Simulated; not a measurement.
# Te_Si (0) in a 64-atom cell of Si (Fd-3m), part 2 of 2

Aim: the structure, spin and electronic states of Te_Si in Si (Fd-3m) with charge 0. The model is a cell of 64 host atoms with 1 Si taken out and 1 Te put in.

Plane-wave PAW DFT, PBE; relaxation and single points of a defect supercell.

So far: The starting structure; Geometry, PBE.

**3. Levels and charges at this geometry**

Level of this step: plane-wave PAW DFT, PBE; single point of a neutral defect supercell on the structure relaxed with PBE.

The relaxed structure is kept and the sampling changed to a 2×2×2 shifted mesh. This run also reports how far each state near the gap is spread.

The sampling is now a 2×2×2 shifted mesh.

q0.point/input.yaml

```yaml
crystal:
  checkpoint: "../q0.relax_smeared.run"
  host: checkpoint
basis:
  ecutwfc: 420
  xc_grid: 2
hamiltonian:
  xc: pbe
kpoints:
  mp_grid: { grid: [2, 2, 2], shift: [0.5, 0.5, 0.5] }
scf:
  occupations: { method: fermi_dirac, width: 0.01 }
  max_iter: 60
output:
  forces: true
  eigenvalues: true
  charged_corrections:
    epsilon: 12.98
    static_epsilon: 12.98
    defect_position: [0.5, 0.5, 0.5]
  eigenstates: { localisation: true }
  populations: true
  band_densities: [{ bands: [v1, v1] }, { bands: [c1, c1] }]
  write_density: true
  write_potential: true
  volumetric_format: npy
  elf: true
checkpoint:
  read: "../q0.relax_smeared.run"
  write: "../q0.point.run"
  compress: false
  write_wavefunctions: false
  write_every: 100000
```

On the command line:

```bash
$ dft run input.yaml --threads 4 --pin off --max-ram 9420MiB --backend cpu --events-out ev --progress --plain --runs-dir out
```

Numbers of over 12 decimals in the logs are rounded to 6 here.

The log of the run:

```text
[...]
crystal.checkpoint: the structure is that of <dir>, a `relax` run, at its step 6: its result, under pbe at a charge of 0 e; 64 atoms read, 0 with a starting moment; crystal.structure_sha256 for this input is
[...]
Crystal: 64 atoms, lattice volume = 1309.184 Å³
Basis set: ecut = 420 eV, 25677 PW (Γ), exchange–correlation on 150×150×150 points (8 copies of the dense FFT grid, shifted against one another)
Bands: 198, of which v1, the nominal top of the filled ones, is band 134 counted from 1 (133 counted from 0)
Symmetry: 1 space group operations
[...]
k-points: 4 of 8 (time reversal used)
[...]
SCF iter   7: F=-47034.025307 eV  HF=-47034.025307 eV  |F-HF|=2.32e-8  |Δ(HF+E_count)|=   6.05e-7  Δρ=1.78e-6  dr2=7.72e-8  ethr=3.73e-11  ⟨swp⟩=22.0  Hψ=7791  notcnv=0
SCF 1 converged in 7 iterations: F = -47034.025307 eV  dr2 = 7.72e-8
[...]
SCF converged after 7 iterations
Free energy (F): -47034.025307 eV
[...]
Internal energy: -47034.025307 eV  (E = F + TS)
E sigma→0 (E₀):  -47034.025307 eV
Fermi energy:    6.907200 eV
[...]
--- Forces (eV/Å), atoms counted from 1 ---
  atom   1  Si     0.00196313    -0.00036823    -0.00030034
  atom   2  Si     0.05248001    -0.01298987    -0.01345847
  [... 13 atoms left out ...]
  atom  16  Si     0.16130633     0.16243055    -0.16091802
  [... 6 atoms left out ...]
  atom  23  Si     0.15925746    -0.16255439     0.16169412
  [... 3 atoms left out ...]
  atom  27  Si    -0.02458186     0.09276127     0.02420306
  [... 10 atoms left out ...]
  atom  38  Si    -0.16128659     0.15797577     0.15985905
  [... 3 atoms left out ...]
  atom  42  Si     0.09278476    -0.02444714     0.02478145
  [... 14 atoms left out ...]
  atom  57  Te     0.00271427    -0.00027038     0.00103518
  atom  58  Si    -0.08879244     0.02545100     0.02507861
  atom  59  Si     0.02504117    -0.09141780     0.02513732
  atom  60  Si     0.02411213     0.02440052    -0.09065147
  atom  61  Si    -0.16324371    -0.15988025    -0.16066586
  [... 3 atoms left out ...]
  max |Σ_I F_I| component: 8.97e-7 eV/Å
--- Band table (eV) ---
[...]
[... further k-points left out ...]
--- Löwdin populations: 64 sites ---
  site symbol       q [e]
     0     Si      3.9770
     1     Si      3.9572
  [... 13 atoms left out ...]
    15     Si      3.9690
  [... 6 atoms left out ...]
    22     Si      3.9691
  [... 3 atoms left out ...]
    26     Si      3.9570
  [... 10 atoms left out ...]
    37     Si      3.9689
  [... 3 atoms left out ...]
    41     Si      3.9570
  [... 14 atoms left out ...]
    56     Te     15.7026
    57     Si      3.9570
    58     Si      3.9570
    59     Si      3.9570
    60     Si      3.9690
  [... 3 atoms left out ...]
  spilling = 0.009636 (of n_electrons = 268.000000)
--- Band densities, each state counted as filled ---
  window                                       electrons  max residual (eV)  cut levels
  bands: [v1, v1]                               2.000000             1.2e-9           0
  bands: [c1, c1]                               2.000000             2.7e-4           4
```

It took 75 s on 4 threads of Arm Neoverse V2, shared host; peak memory 4.8 GiB; 4.9 min of CPU time.

Under PBE at a 2×2×2 shifted mesh the largest force component on this structure is 0.16 eV/Å, so it isn't at rest in these settings.

From eigenstates.tsv, first k-point; energies on the run's zero. The participation number counts the atoms that a state is spread over, of 64; bands count from 0.

```tsv
spin	band	energy (eV)	occupation	participation	largest share on	share
both	128	5.364	2.00	53.6	Si1	0.04
both	129	5.364	2.00	53.6	Si1	0.04
both	130	5.390	2.00	53.1	Si17	0.03
both	131	5.833	2.00	63.1	Si17	0.02
both	132	5.834	2.00	63.1	Si33	0.02
both	133	6.723	2.00	34.2	Si16	0.07
both	134	7.098	0.00	63.1	Si38	0.02
both	135	7.099	0.00	63.1	Si23	0.02
both	136	7.335	0.00	50.4	Si61	0.06
both	137	7.439	0.00	57.5	Si16	0.04
both	138	7.439	0.00	57.5	Si23	0.04
```

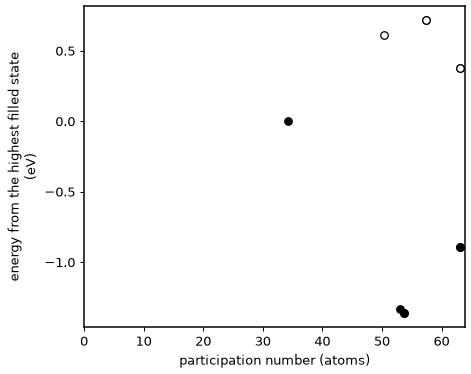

States next to the filling edge at the first k-point: energy against spread. Filled marks are occupied, open marks empty.

Under PBE at the first k-point of a 2×2×2 shifted mesh, the highest filled state is spread over 34 of 64 atoms, and the lowest empty one, 0.38 eV above it, is spread over 63 of 64 atoms.

Valence electrons by atom (Löwdin), nearest atoms first, with the excess over far atoms of the same element, which can also hold differences between inequivalent host sites (the log counts sites from 0):

```tsv
atom	distance from the centre (Å)	electrons	excess
Te57	0.01	15.703	-
Si61	2.71	3.969	0.005
Si38	2.72	3.969	0.005
Si16	2.72	3.969	0.005
Si23	2.72	3.969	0.006
Si58	3.91	3.957	-0.007
Si59	3.91	3.957	-0.007
Si60	3.91	3.957	-0.007
```

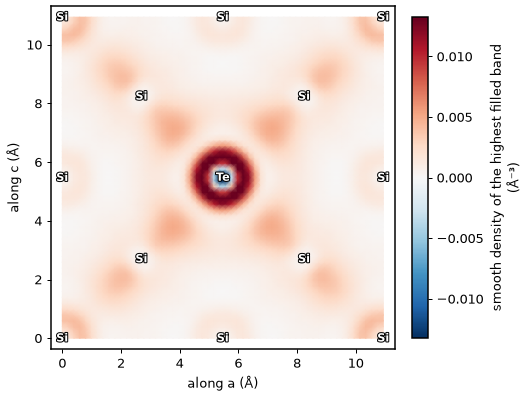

Smooth density of the highest filled band in the ac plane at fractional y = 0.500, through the centre, with atoms of Si and Te within 0.45 Å of it.

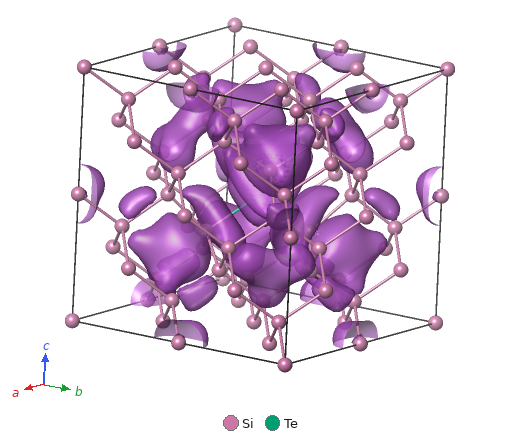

Surfaces of smooth density of the highest filled band = ±0.0027 Å⁻³, which hold about 50 % of the integral of its size. The two colours are the two signs. Bonds to atoms that aren't drawn are left out.

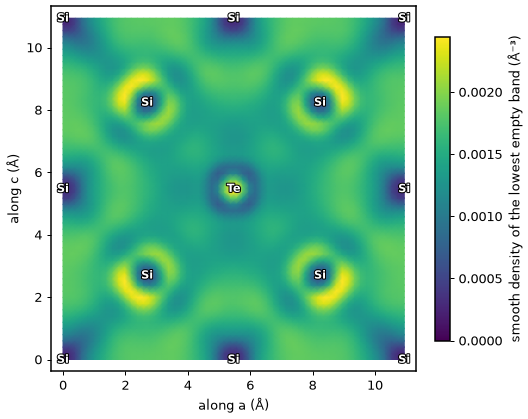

Smooth density of the lowest empty band in the ac plane at fractional y = 0.500, through the centre, with atoms of Si and Te within 0.45 Å of it.

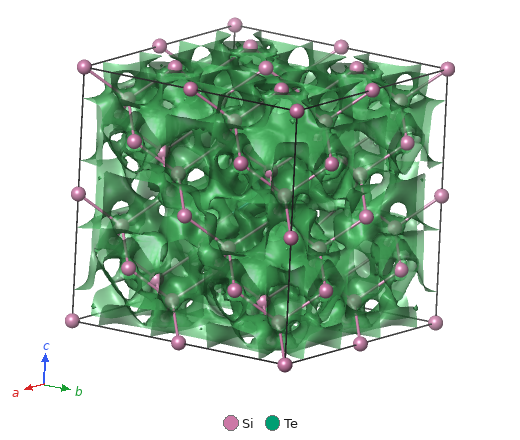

Surface of smooth density of the lowest empty band = 0.0015 Å⁻³, which holds about 70 % of the integral of its size. Bonds to atoms that aren't drawn are left out.

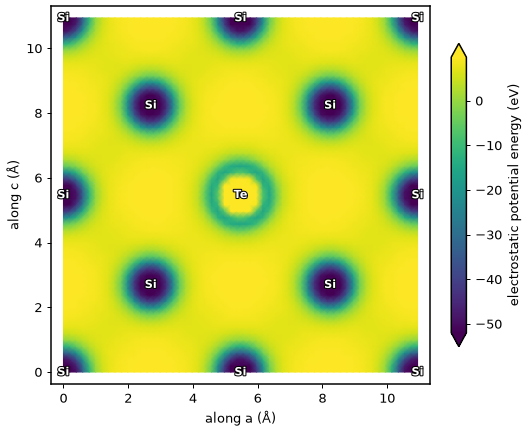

Electrostatic potential energy in the ac plane at fractional y = 0.500, through the centre, with atoms of Si and Te within 0.45 Å of it. With pseudopotentials it is smooth inside the atoms' cores, unlike the true potential.

**4. Results**

| Quantity | Value |
| --- | --- |
| charge | 0 |
| total moment | none, the run has no spin polarisation |
| energy gained in the first finished relaxation of this state as set up | 3.17 eV, from the randomly displaced start |
| largest displacement from the ideal sites | 0.35 Å |
| neighbours of Te57 | Si 2.72, Si 2.72, Si 2.72, Si 2.72, Si 3.92, Si 3.92, Si 3.92, Si 3.92, Si 3.92, Si 3.92, Si 3.92, Si 3.92, Si 3.92, Si 3.92 Å |
| move of Te57 off its site | 0.00 Å |
| highest filled state at the first k-point | spread over 34 of 64 atoms |
| lowest empty state at the first k-point | 0.38 eV above it, spread over 63 of 64 atoms |

**Reading.** At charge 0 the cell relaxes by 3.17 eV from its start (a figure that depends in part on that start) in its first finished relaxation; after the last one (PBE) atoms stand up to 0.35 Å from the ideal sites; at the first k-point the highest filled state is spread over 34 of 64 atoms and the lowest empty one lies 0.38 eV above it. place-levels (PBE) holds charge 0 at 0 μB (lowest) and 2 μB (0.26 eV over the lowest), and puts (+1/0) at 0.49 eV above the valence top, with a gap of 0.61 eV. The energy fell by 3.170 eV from the randomly displaced start; against the sites as typed, Si23 ends farthest off, by 0.35 Å, once the mean shift is taken out. Keep in mind: PBE makes the gap too small and tends to spread out bound carriers; spin–orbit coupling, which can matter with heavy atoms, is left out; force components of up to 0.16 eV/Å remain in a run at the final settings.

[Logs are printed without paths, hosts, clocks, repeated set-up lines and the standing remarks that a program may print on its own settings, such as how far it seeks lower states.]

[Hosts, paths, dates, database ids (printed as entryN), source tags and the programs' standing remarks are cut or masked in the printed files.]

[A defect's name tells the site on which it was built; relaxed atoms can leave that site.]

[For some hosts the program warned that the k-mesh of the response run may be too coarse for force constants and the static dielectric constant; such warnings are not shown here.]
